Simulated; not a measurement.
# LaIrSi (LaSiIr-type): from the first guess to the electronic structure

Aim: bring LaIrSi (LaSiIr-type) to zero pressure, then compute its bands, density of states and charges.

Program: an electronic-structure code. Level of theory: DFT r²SCAN, scalar-relativistic, plane waves, PAW (the target; the first runs use scalar-relativistic PBE). These are calculated values, not measurements.

### 1 The system as given

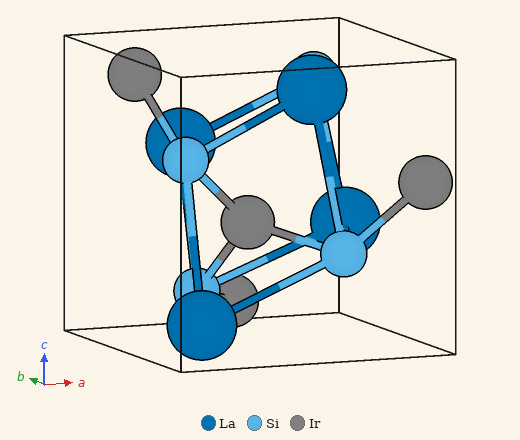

The starting structure, seen slightly off an axis (lanthanum blue, silicon blue, iridium grey).

Structure file:

```
CELL_PARAMETERS angstrom
6.38414 0.00000 0.00000
0.00000 6.38414 0.00000
0.00000 0.00000 6.38414
ATOMIC_POSITIONS crystal
La 0.13250 0.13250 0.13250
La 0.36750 0.86750 0.63250
La 0.63250 0.36750 0.86750
La 0.86750 0.63250 0.36750
Si 0.83900 0.83900 0.83900
Si 0.66100 0.16100 0.33900
Si 0.33900 0.66100 0.16100
Si 0.16100 0.33900 0.66100
Ir 0.42300 0.42300 0.42300
Ir 0.07700 0.57700 0.92300
Ir 0.92300 0.07700 0.57700
Ir 0.57700 0.92300 0.07700
```

### 2 Relaxing cell and atoms (PBE, 4×4×4 mesh)

The input, input.yaml:

```yaml
crystal:
  lattice:
    - [6.3841396902, 0.0, 0.0]
    - [0.0, 6.3841396902, 0.0]
    - [0.0, 0.0, 6.3841396902]
  atoms:
    - { symbol: La, position: [0.1325, 0.1325, 0.1325] }
    - { symbol: La, position: [0.3675, 0.8675, 0.6325] }
    - { symbol: La, position: [0.6325, 0.3675, 0.8675] }
    - { symbol: La, position: [0.8675, 0.6325, 0.3675] }
    - { symbol: Si, position: [0.839, 0.839, 0.839] }
    - { symbol: Si, position: [0.661, 0.161, 0.339] }
    - { symbol: Si, position: [0.339, 0.661, 0.161] }
    - { symbol: Si, position: [0.161, 0.339, 0.661] }
    - { symbol: Ir, position: [0.423, 0.423, 0.423] }
    - { symbol: Ir, position: [0.077, 0.577, 0.923] }
    - { symbol: Ir, position: [0.923, 0.077, 0.577] }
    - { symbol: Ir, position: [0.577, 0.923, 0.077] }
basis:
  ecutwfc: 420
  ecutrho_ratio: 4
kpoints:
  mp_grid: { grid: [4, 4, 4] }
hamiltonian:
  xc: pbe
scf:
  occupations: { method: gaussian, width: 0.05 }
output:
  forces: true
  stress: true
  eigenvalues: true
relax:
  f_tol: 0.03
  max_steps: 60
  cell: { stress_tol: 0.3 }
```

Run with:

```sh
$ dft run input.yaml --threads 4 --pin off --max-ram 8192MiB --backend cpu --events-out ev --progress --plain --runs-dir out
```

What it wrote:

```text
Warning: RAYON_NUM_THREADS=4 ignored (pool sized by the plan → 4); use --threads N
Engine: dft, x86_64-unknown-linux-gnu
Pseudopotentials: kind: paw
Pseudopotential: La, paw, valence charge 11, recommended cutoff 420 eV (normal), La.paw
Pseudopotential: Si, paw, valence charge 4, recommended cutoff 420 eV (normal), Si.paw
Pseudopotential: Ir, paw, valence charge 17, recommended cutoff 420 eV (normal), Ir.paw
Functional definition: PBE
  parameter kappa = 0.804
  parameter beta = 0.06672455060314922
  exchange = pbe_x(kappa = kappa, mu = beta*pi^2/3)
  correlation = pbe_c(beta = beta)
Crystal: 12 atoms, lattice volume = 260.200 Å³
Basis set: ecut = 420 eV, 5041 PW (Γ), exchange–correlation on 90×90×90 points (8 copies of the dense FFT grid, shifted against one another)
Bands: 77, of which v1, the nominal top of the filled ones, is band 64 counted from 1 (63 counted from 0)
Symmetry: 12 space group operations
Space group: P213 (ITA 198), of the structure as read, at distance tolerance 6.4e-5 Å
k-points: 11 of 64 (time reversal used)
Non-local potential: La, projectors of the file, l = 0: 3, l = 1: 2, l = 2: 2, l = 3: 3
Non-local potential: Si, projectors of the file, l = 0: 2, l = 1: 2, l = 2: 2
Non-local potential: Ir, projectors of the file, l = 0: 3, l = 1: 2, l = 2: 2, l = 3: 1
PAW form: soft (Blöchl's): semilocal exchange-correlation on the pseudo side does not see the compensation charge
PAW one-centre angular grid: La, 590 points (default); XC on 64 Gauss nodes
PAW one-centre angular grid: Si, 110 points (default); XC on 64 Gauss nodes
PAW one-centre angular grid: Ir, 590 points (default); XC on 64 Gauss nodes
Initial density: superposition of atomic densities (neutral atoms: chi_scale 0, normalization atom), corrected by the library's trained network
Initial wavefunctions: pseudopotential atomic-orbital guess
Functional: x = pbe(κ = 0.804, μ = 0.2195149727645171), c = pbe(β = 0.06672455060314922)
SCF iter   1: F=—  HF=-75296.546072 eV  |F-HF|=—  |Δ(HF+E_count)|=         —  Δρ=2.82e-3  dr2=1.48e-2  ethr=1.77e-3  ⟨swp⟩=6.9  Hψ=3512  notcnv=0  defer=3
preconditioner: auto → Kerker (q_TF=auto, 2.424 Å⁻¹)  [metal: Δε(μ)=0.044 eV  Ē_g=8.293 eV  σ=0.050 eV  W_gap=0.46  n_scr=80 (ndim 8)  ℏωp=21.6 eV  f_vac=0.000  D(μ)=6.79/eV (n_scr^D=32)]
SCF iter   2: F=—  HF=-75296.554165 eV  |F-HF|=—  |Δ(HF+E_count)|=   8.09e-3  Δρ=1.58e-3  dr2=3.27e-3  ethr=1.16e-5  ⟨swp⟩=2.5  Hψ=1736  notcnv=0  defer=51
SCF iter   3: F=—  HF=-75296.555526 eV  |F-HF|=—  |Δ(HF+E_count)|=   1.36e-3  Δρ=6.83e-4  dr2=1.13e-3  ethr=2.56e-6  ⟨swp⟩=2.3  Hψ=1247  notcnv=0  defer=51
SCF iter   4: F=—  HF=-75296.555843 eV  |F-HF|=—  |Δ(HF+E_count)|=   3.17e-4  Δρ=1.24e-4  dr2=3.93e-5  ethr=8.86e-7  ⟨swp⟩=2.0  Hψ=1103  notcnv=0  defer=51
SCF iter   5: F=—  HF=-75296.555717 eV  |F-HF|=—  |Δ(HF+E_count)|=   1.25e-4  Δρ=4.45e-5  dr2=6.79e-6  ethr=3.07e-8  ⟨swp⟩=2.2  Hψ=1393  notcnv=0  defer=51
SCF iter   6: F=—  HF=-75296.555719 eV  |F-HF|=—  |Δ(HF+E_count)|=   1.72e-6  Δρ=1.11e-5  dr2=3.82e-7  ethr=5.30e-9  ⟨swp⟩=2.1  Hψ=1106  notcnv=0  defer=51
SCF iter   7: F=-75296.555719 eV  HF=-75296.555719 eV  |F-HF|=3.33e-9  |Δ(HF+E_count)|=   1.12e-7  Δρ=3.11e-6  dr2=2.93e-8  ethr=7.81e-11  ⟨swp⟩=14.8  Hψ=4208  notcnv=0
SCF 1 converged in 7 iterations: F = -75296.555719 eV  dr2 = 2.93e-8
relax step   1: F+E_penalty+E_count = -75296.55571932 eV  Δ(F+E_penalty+E_count) = +0.000e0 eV  max|allowed force component| = 8.966e-2 eV/Å  Δτ_max = 0.0000 Å  P = +2.617 GPa  Ω = 260.200 Å³  (7 SCF iters, dr2 threshold 1.00e-7 eV, accepted)
Crystal: 12 atoms, lattice volume = 268.592 Å³
Basis set: ecut = 420 eV, 5257 PW (Γ), exchange–correlation on 90×90×90 points (8 copies of the dense FFT grid, shifted against one another)
Initial density: handed on by an earlier stage of this run
Initial wavefunctions: those handed on with the density
iter 1 solved again at ethr=5.10e-5 eV; its pass at ethr=3.10e-3 eV (dr2=6.53e-2 eV) is discarded
SCF iter   1: F=—  HF=-75296.610761 eV  |F-HF|=—  |Δ(HF+E_count)|=         —  Δρ=3.55e-3  dr2=7.12e-2  ethr=5.10e-5  ⟨swp⟩=2.0  Hψ=4675  notcnv=0
preconditioner: auto → Kerker (q_TF=auto, 2.411 Å⁻¹)  [metal: Δε(μ)=0.042 eV  Ē_g=8.216 eV  σ=0.050 eV  W_gap=0.44  n_scr=80 (ndim 8)  ℏωp=21.3 eV  f_vac=0.000  D(μ)=7.22/eV (n_scr^D=56)]
SCF iter   2: F=—  HF=-75296.599476 eV  |F-HF|=—  |Δ(HF+E_count)|=   1.13e-2  Δρ=1.26e-3  dr2=5.11e-3  ethr=5.10e-5  ⟨swp⟩=3.5  Hψ=1400  notcnv=0
SCF iter   3: F=—  HF=-75296.598784 eV  |F-HF|=—  |Δ(HF+E_count)|=   6.92e-4  Δρ=6.69e-4  dr2=1.87e-3  ethr=3.99e-6  ⟨swp⟩=2.4  Hψ=1490  notcnv=0
SCF iter   4: F=—  HF=-75296.598411 eV  |F-HF|=—  |Δ(HF+E_count)|=   3.73e-4  Δρ=2.21e-4  dr2=2.47e-4  ethr=1.46e-6  ⟨swp⟩=2.5  Hψ=1472  notcnv=0
SCF iter   5: F=—  HF=-75296.598231 eV  |F-HF|=—  |Δ(HF+E_count)|=   1.80e-4  Δρ=3.87e-5  dr2=7.45e-6  ethr=1.93e-7  ⟨swp⟩=2.1  Hψ=1360  notcnv=0
SCF iter   6: F=-75296.598230 eV  HF=-75296.598230 eV  |F-HF|=1.23e-8  |Δ(HF+E_count)|=   5.32e-7  Δρ=5.83e-6  dr2=1.29e-7  ethr=9.37e-10  ⟨swp⟩=14.3  Hψ=5344  notcnv=0
SCF 2 converged in 6 iterations: F = -75296.598230 eV  dr2 = 1.29e-7
relax step   2: F+E_penalty+E_count = -75296.59823030 eV  Δ(F+E_penalty+E_count) = -4.251e-2 eV  max|allowed force component| = 3.937e-2 eV/Å  Δτ_max = 0.0244 Å  P = -1.120 GPa  Ω = 268.592 Å³  energy of the carried Pulay correction = -1.405e-3 eV  (6 SCF iters, dr2 threshold 1.20e-6 eV, accepted)
Crystal: 12 atoms, lattice volume = 266.123 Å³
Basis set: ecut = 420 eV, 5185 PW (Γ), exchange–correlation on 90×90×90 points (8 copies of the dense FFT grid, shifted against one another)
iter 1 solved again at ethr=4.27e-6 eV; its pass at ethr=3.10e-3 eV (dr2=5.46e-3 eV) is discarded
SCF iter   1: F=—  HF=-75296.613175 eV  |F-HF|=—  |Δ(HF+E_count)|=         —  Δρ=1.34e-3  dr2=7.03e-3  ethr=4.27e-6  ⟨swp⟩=2.2  Hψ=4429  notcnv=0
preconditioner: auto → Kerker (q_TF=auto, 2.415 Å⁻¹)  [metal: Δε(μ)=0.034 eV  Ē_g=8.225 eV  σ=0.050 eV  W_gap=0.37  n_scr=80 (ndim 8)  ℏωp=21.4 eV  f_vac=0.000  D(μ)=7.56/eV (n_scr^D=56)]
SCF iter   2: F=—  HF=-75296.612016 eV  |F-HF|=—  |Δ(HF+E_count)|=   1.16e-3  Δρ=6.24e-4  dr2=1.20e-3  ethr=4.27e-6  ⟨swp⟩=2.0  Hψ=1132  notcnv=0
SCF iter   3: F=—  HF=-75296.611803 eV  |F-HF|=—  |Δ(HF+E_count)|=   2.13e-4  Δρ=3.34e-4  dr2=4.32e-4  ethr=9.39e-7  ⟨swp⟩=2.0  Hψ=1440  notcnv=0
SCF iter   4: F=—  HF=-75296.611543 eV  |F-HF|=—  |Δ(HF+E_count)|=   2.60e-4  Δρ=5.78e-5  dr2=1.19e-5  ethr=3.37e-7  ⟨swp⟩=2.7  Hψ=1420  notcnv=0
SCF iter   5: F=-75296.611543 eV  HF=-75296.611543 eV  |F-HF|=1.00e-8  |Δ(HF+E_count)|=  4.95e-10  Δρ=1.49e-5  dr2=6.28e-7  ethr=9.37e-10  ⟨swp⟩=11.9  Hψ=5556  notcnv=0
SCF 3 converged in 5 iterations: F = -75296.611543 eV  dr2 = 6.28e-7
relax step   3: F+E_penalty+E_count = -75296.61154303 eV  Δ(F+E_penalty+E_count) = -1.331e-2 eV  max|allowed force component| = 1.819e-2 eV/Å  Δτ_max = 0.0127 Å  P = -0.098 GPa  Ω = 266.123 Å³  energy of the carried Pulay correction = -9.959e-4 eV  (5 SCF iters, dr2 threshold 1.20e-6 eV, accepted)
Initial wavefunctions: pseudopotential atomic-orbital guess (no wavefunctions were taken with the density)
iter 1 solved again at ethr=8.28e-7 eV; its pass at ethr=3.10e-3 eV (dr2=1.06e-3 eV) is discarded
SCF iter   1: F=—  HF=-75296.612426 eV  |F-HF|=—  |Δ(HF+E_count)|=         —  Δρ=1.17e-4  dr2=1.81e-6  ethr=8.28e-7  ⟨swp⟩=3.0  Hψ=5854  notcnv=0
eigensolver tolerance schedule: the retry pair's looser diagonalisation over-reported the residual by 583.43 of it (diagonalisation noise at 0.18 of the residual, at the tolerance the schedule requests for it); recorded, not acted on — ethr = c·dr2/N_el stays at c = 1.0e-1
preconditioner: auto → Kerker (q_TF=auto, 2.415 Å⁻¹)  [metal: Δε(μ)=0.037 eV  Ē_g=8.234 eV  σ=0.050 eV  W_gap=0.40  n_scr=80 (ndim 8)  ℏωp=21.4 eV  f_vac=0.000  D(μ)=7.57/eV (n_scr^D=56)]
SCF iter   2: F=—  HF=-75296.612413 eV  |F-HF|=—  |Δ(HF+E_count)|=   1.26e-5  Δρ=5.96e-5  dr2=6.16e-7  ethr=1.42e-9  ⟨swp⟩=2.7  Hψ=1735  notcnv=0
SCF iter   3: F=—  HF=-75296.612464 eV  |F-HF|=—  |Δ(HF+E_count)|=   5.08e-5  Δρ=4.58e-6  dr2=9.28e-8  ethr=4.82e-10  ⟨swp⟩=2.5  Hψ=1597  notcnv=0
SCF iter   4: F=—  HF=-75296.612464 eV  |F-HF|=—  |Δ(HF+E_count)|=   6.37e-8  Δρ=2.77e-6  dr2=1.77e-8  ethr=7.25e-11  ⟨swp⟩=2.0  Hψ=1147  notcnv=0
SCF iter   5: F=-75296.612464 eV  HF=-75296.612464 eV  |F-HF|=1.28e-9  |Δ(HF+E_count)|=   5.73e-8  Δρ=6.84e-7  dr2=1.58e-9  ethr=3.38e-12  ⟨swp⟩=11.5  Hψ=3720  notcnv=0
SCF 4 converged in 5 iterations: F = -75296.612464 eV  dr2 = 1.58e-9
relax step   4: F+E_penalty+E_count = -75296.61246410 eV  Δ(F+E_penalty+E_count) = -9.211e-4 eV  max|allowed force component| = 1.816e-2 eV/Å  Δτ_max = 0.0000 Å  P = -0.099 GPa  Ω = 266.123 Å³  stress off target by 9.90e-2 GPa  SCF on the basis re-selected at this cell (its energy is not comparable with the rows above)  (5 SCF iters)
basis re-selected at this cell: Δ(F+E_penalty+E_count) = -9.211e-4 eV, ΔP = -0.001 GPa vs the last step (what re-selecting the basis moved, of the pressure what is left beyond the Pulay correction that the steps carried, after the strain that the cell walked since its last selection, with what the two solves' SCF thresholds leave and, on support functions, any second-order correction that the steps lacked; it is no measure of the basis error at this ecutwfc). This SCF's stress stands 9.90e-2 GPa from its target on what of the cell is left free (relax.cell.stress_tol is 3.00e-1 GPa) and its largest allowed force component is 1.82e-2 eV/Å (relax.f_tol is 3.00e-2 eV/Å): within both
SCF converged after 5 iterations
Free energy (F): -75296.612464 eV
Harris-Foulkes:  -75296.612464 eV  (|F-HF|=1.28e-9)
Internal energy: -75296.603007 eV  (E = F + TS)
E sigma→0 (E₀):  -75296.607735 eV
Entropy (-TS):   -0.009458 eV (-0.788 meV/atom)
Fermi energy:    13.290709 eV
--- Per-component energies (eV) ---
  E_band       = -1045.024243
  E_kinetic    = 3427.093643
  E_local      = -9485.012329  (includes V_loc(G=0)·N_el)
  E_nonlocal   = 781.633959
  E_hartree    = 3705.143542
  E_xc         = -1853.362151
  E_vxc        = -1981.857860  (∫ρ·V_xc dr)
  E_paw        = -60613.699249  (= ΣΔE_a)
  E_vpaw       = -1197.167267  (= ΣTr[D̂ρ^β])
  E_aug_tail   = 0.000305  (compensation charges beyond the density's cutoff)
  E_ewald      = -11258.400727
  E_smearing   = -0.009458  (= −TS)
  E_closure    = -0.000000  (closes the sum)
  Σ components = -75296.612464   (vs F -75296.612464, Δ=0.00e0)
--- Forces (eV/Å), atoms counted from 1 ---
  atom   1  La     0.00910903     0.00910903     0.00910903
  atom   2  La    -0.00910903    -0.00910903     0.00910903
  atom   3  La     0.00910903    -0.00910903    -0.00910903
  atom   4  La    -0.00910903     0.00910903    -0.00910903
  atom   5  Si     0.01506171     0.01506171     0.01506171
  atom   6  Si    -0.01506171    -0.01506171     0.01506171
  atom   7  Si     0.01506171    -0.01506171    -0.01506171
  atom   8  Si    -0.01506171     0.01506171    -0.01506171
  atom   9  Ir     0.01815792     0.01815792     0.01815792
  atom  10  Ir    -0.01815792    -0.01815792     0.01815792
  atom  11  Ir     0.01815792    -0.01815792    -0.01815792
  atom  12  Ir    -0.01815792     0.01815792    -0.01815792
  max |Σ_I F_I| component: 8.67e-17 eV/Å
--- Stress (GPa, compression-positive) ---
       -0.098979       0.000000      -0.000000
        0.000000      -0.098979      -0.000000
       -0.000000       0.000000      -0.098979
  P = ⅓ Tr σ = -0.0990 GPa (-0.990 kbar)
--- Band table (eV; the first three rows and the last of 11) ---
  k-point 0: bands = ["-78.1380", "-78.1379", "-78.1379", "-78.1379", "-35.1546", "-35.1546", "-35.1546", "-35.1518", "-35.1518", "-35.1510", "-35.1510", "-35.1510", "-34.9140", "-34.9140", "-34.9140", "-34.9124", "-19.2056", "-19.1300", "-19.1300", "-19.1300", "-3.1434", "-3.1434", "-3.1434", "-3.0671", "-3.0671", "-3.0671", "-2.8564", "-2.8564", "-2.7280", "-2.7280", "-2.7280", "-2.7112", "3.9305", "5.5671", "5.5671", "5.5671", "8.5969", "8.5969", "8.5969", "9.4191", "9.4191", "9.4191", "10.0800", "10.0800", "10.2075", "10.2075", "10.2075", "10.7312", "10.7312", "10.7312", "10.9050", "10.9139", "10.9139", "11.3457", "11.3457", "11.3457", "11.7801", "11.8631", "11.8631", "11.8631", "12.9206", "12.9206", "12.9206", "13.2715", "13.2715", "14.2528", "14.2528", "14.2528", "14.4153", "14.4153", "14.4153", "14.9693", "15.2547", "15.3075", "15.3075", "15.4311", "15.4311"]
  k-point 1: bands = ["-78.1380", "-78.1379", "-78.1379", "-78.1379", "-35.1552", "-35.1549", "-35.1536", "-35.1517", "-35.1515", "-35.1514", "-35.1513", "-35.1510", "-34.9142", "-34.9141", "-34.9136", "-34.9126", "-19.1969", "-19.1492", "-19.1276", "-19.1217", "-3.2119", "-3.1785", "-3.1352", "-3.0856", "-3.0391", "-2.9540", "-2.8663", "-2.8224", "-2.7559", "-2.7404", "-2.7375", "-2.7327", "4.1669", "5.1783", "5.6067", "5.7860", "8.3067", "8.6626", "8.9227", "9.1829", "9.3597", "9.5702", "9.7127", "9.9980", "10.2224", "10.2225", "10.4194", "10.5796", "10.8085", "10.8562", "10.8679", "10.9578", "11.1409", "11.2397", "11.3077", "11.3513", "11.4278", "11.8570", "12.3535", "12.4140", "12.5517", "12.6297", "12.8308", "12.9587", "13.3306", "14.0256", "14.1979", "14.2718", "14.2821", "14.5620", "14.7594", "15.0137", "15.2454", "15.3195", "15.3329", "15.3798", "15.3959"]
  k-point 2: bands = ["-78.1380", "-78.1380", "-78.1379", "-78.1379", "-35.1552", "-35.1552", "-35.1524", "-35.1524", "-35.1515", "-35.1515", "-35.1511", "-35.1511", "-34.9142", "-34.9142", "-34.9130", "-34.9130", "-19.1748", "-19.1748", "-19.1228", "-19.1228", "-3.2219", "-3.2219", "-3.1270", "-3.1270", "-2.9358", "-2.9358", "-2.8396", "-2.8396", "-2.7608", "-2.7608", "-2.7544", "-2.7544", "4.6866", "4.6866", "5.7295", "5.7295", "8.4315", "8.4315", "9.0325", "9.0325", "9.4684", "9.4684", "9.8256", "9.8256", "10.2387", "10.2387", "10.4345", "10.4345", "10.8951", "10.8951", "10.9896", "10.9896", "11.0590", "11.0590", "11.4135", "11.4135", "11.6385", "11.6385", "12.2846", "12.2846", "12.6715", "12.6715", "12.8279", "12.8279", "13.7711", "13.7711", "14.1574", "14.1574", "14.2395", "14.2395", "15.1514", "15.1514", "15.2645", "15.2645", "15.3114", "15.3114", "15.4587"]
  k-point 10: bands = ["-78.1379", "-78.1379", "-78.1379", "-78.1379", "-35.1542", "-35.1542", "-35.1542", "-35.1542", "-35.1509", "-35.1509", "-35.1509", "-35.1509", "-34.9136", "-34.9136", "-34.9136", "-34.9136", "-19.1485", "-19.1485", "-19.1485", "-19.1485", "-3.2342", "-3.2342", "-3.2342", "-3.2342", "-2.8547", "-2.8547", "-2.8547", "-2.8547", "-2.7432", "-2.7432", "-2.7432", "-2.7432", "5.3025", "5.3025", "5.3025", "5.3025", "9.2493", "9.2493", "9.2493", "9.2493", "9.3974", "9.3974", "9.3974", "9.3974", "9.7555", "9.7555", "9.7555", "9.7555", "10.7665", "10.7665", "10.7665", "10.7665", "11.1544", "11.1544", "11.1544", "11.1544", "11.5884", "11.5884", "11.5884", "11.5884", "13.6794", "13.6794", "13.6794", "13.6794", "13.8676", "13.8676", "13.8676", "13.8676", "14.8613", "14.8613", "14.8613", "14.8613", "15.3283", "15.3283", "15.3283", "15.3283", "15.4163"]
--- Relaxed structure (3 steps of the walk, 3 accepted, 1 SCFs on fresh bases) ---
  F+E_penalty+E_count = -75296.61246410 eV   max|allowed force component| = 1.816e-2 eV/Å   (the final SCF, on the basis selected at the relaxed cell)
  cell:  # Å, volume = 266.1226 Å³
    - [6.432215565756746, 1.1555579666323413e-33, 1.2839532962581572e-34]
    - [1.2839532962581573e-33, 6.432215565756746, -8.024708101613483e-35]
    - [-1.2839532962581572e-34, -8.024708101613483e-35, 6.432215565756746]
  atoms:
    - { symbol: La, position: [0.1353986777240164, 0.1353986777240164, 0.1353986777240164] }
    - { symbol: La, position: [0.3646013222759836, 0.8646013222759836, 0.6353986777240163] }
    - { symbol: La, position: [0.6353986777240163, 0.3646013222759836, 0.8646013222759836] }
    - { symbol: La, position: [0.8646013222759836, 0.6353986777240163, 0.3646013222759836] }
    - { symbol: Si, position: [0.8400976883622843, 0.8400976883622843, 0.8400976883622843] }
    - { symbol: Si, position: [0.6599023116377157, 0.15990231163771573, 0.34009768836228427] }
    - { symbol: Si, position: [0.34009768836228427, 0.6599023116377157, 0.15990231163771573] }
    - { symbol: Si, position: [0.15990231163771573, 0.34009768836228427, 0.6599023116377157] }
    - { symbol: Ir, position: [0.4243670713187406, 0.4243670713187406, 0.4243670713187406] }
    - { symbol: Ir, position: [0.07563292868125943, 0.5756329286812594, 0.9243670713187407] }
    - { symbol: Ir, position: [0.9243670713187407, 0.07563292868125943, 0.5756329286812594] }
    - { symbol: Ir, position: [0.5756329286812594, 0.9243670713187407, 0.07563292868125943] }
```

It took 37 s on 4 threads of Intel Xeon Platinum 8259CL at 2.50GHz (Skylake/Cascade Lake), shared host; peak memory 0.92 GiB.

Relaxation path:

```csv
step,energy from step 1 (meV/atom),largest force component (eV/Å),pressure (GPa),volume (Å³/atom)
1,0.0,0.090,2.62,21.683
2,-3.5,0.039,-1.12,22.383
3,-4.7,0.018,-0.10,22.177
4,-4.7,0.018,-0.10,22.177
```

Step 1 is the start. Step 4 repeats the geometry before it on a plane-wave basis chosen anew for the final cell, which shifts the energy by -0.1 meV/atom.

Read off: volume 22.177 Å³/atom, pressure -0.10 GPa, metallic.

(Continued in part 2 of 4.)
